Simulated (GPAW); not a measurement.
Consider LiAg (Pm-3m).

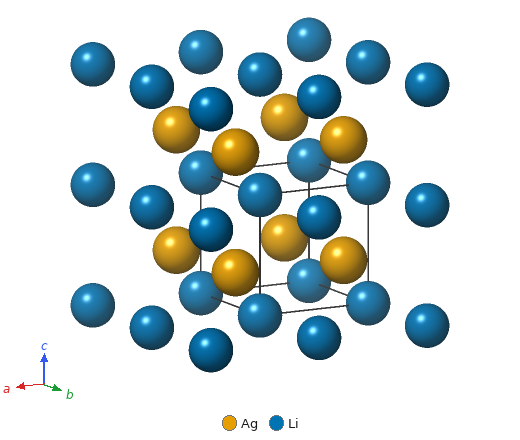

The structure (silver orange, lithium blue). 2×2×2 cells are drawn. Some periodic images of atoms are drawn too.

```xyz
2
Lattice="3.1680 0.0000 0.0000 0.0000 3.1680 0.0000 0.0000 0.0000 3.1680" Properties=species:S:1:pos:R:3 pbc="T T T"
Ag    1.5840    1.5840    1.5840
Li    0.0000    0.0000    0.0000
```

Absorber: atom 2, with 8 Ag at 2.74 Å and 6 Li at 3.17 Å (cube and octahedron, as in bcc, site symmetry m-3m). Method: GPAW, LDA, excited-electron core hole (neutral cell), 18-atom cell with 7.1 Å between holes, 5×5×5 k points, dipole transitions, Gaussian full width 0.9 eV up to 4 eV, rising linearly to 3.5 eV at 25 eV.

Question: Where do the maxima of the Li K edge fall?

Main maxima up to 24 eV above the zero (height): 0.7 eV (0.81), 6.0 eV (2.35), 10.1 eV (1.54) and 13.5 eV (0.87). A K edge sees empty p states on the absorber. The total-energy difference is 56.48 eV. One term is added: -3.34 eV, since the hole is spin-paired here and a spin-polarised one costs that much less in the free atom (computed apart). The photon energy is then 53.14 eV. The tabulated edge of the element is 54.7 eV. The functional leaves an error in such absolute values: in the free atom LDA prices this hole 1.0 eV below PBE (computed apart), and PBE is itself good to a few eV.

The Li K spectrum (energy from the lowest empty level; intensity scaled to a mean of 1 over the first 20 eV):

```tsv
E (eV)	intensity
-2.0	0.00
-0.5	0.09
1.0	0.77
2.5	0.64
4.0	0.73
5.5	1.98
7.0	1.80
8.5	1.30
10.0	1.54
11.5	0.89
13.0	0.84
14.5	0.80
16.0	0.67
17.5	0.57
19.0	0.56
20.5	0.58
22.0	0.66
23.5	0.74
25.0	0.77
26.5	0.71
28.0	0.58
29.5	0.48
31.0	0.40
```

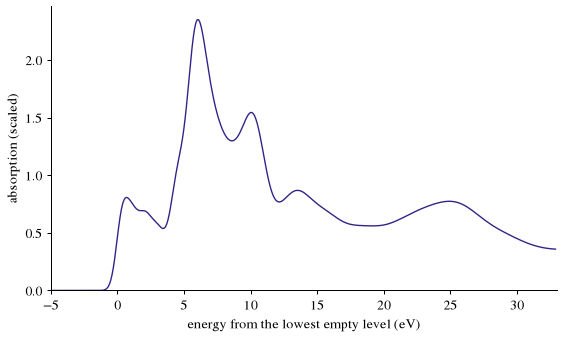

The Li K edge.

Lifetime broadening is put in by hand, and intensities beyond about 20 eV depend on it and on the partial waves; weight that the partial waves miss at high energy is lost. The structure is a published determination, not relaxed.

Measured cost of the runs behind these results (GPAW, LDA, LiAg, cutoff 500 eV), all on 4 MPI ranks of Arm Neoverse V2, shared host:

| run | atoms | k-mesh | spectrum's k-mesh | empty bands | core hole | wall time |
| --- | --- | --- | --- | --- | --- | --- |
| SCF | 2 | 8×8×8 | – | – | – | 3.8 s |
| core-level spectrum | 18 | 4×4×4 | 5×5×5 | 173 | XCH | 7.1 min |

[Banner, clock and machine lines of the logs are left out without a mark of their own.]

[Logs are printed without paths, hosts, clocks, repeated set-up lines and the standing remarks that a program may print on its own settings, such as how far it seeks lower states.]

[Hosts, paths, dates, database ids (printed as entryN), source tags and the programs' standing remarks are cut or masked in the printed files.]

[Lists of maxima count a maximum above −3 eV only where it reaches 4 % of the highest in the window and stands out from its surroundings by 2 % of it (1.5 % where it reaches 55 %); shoulders and weaker maxima are passed over, and of the rest the first, up to two pre-edge ones and the few strongest are named.]
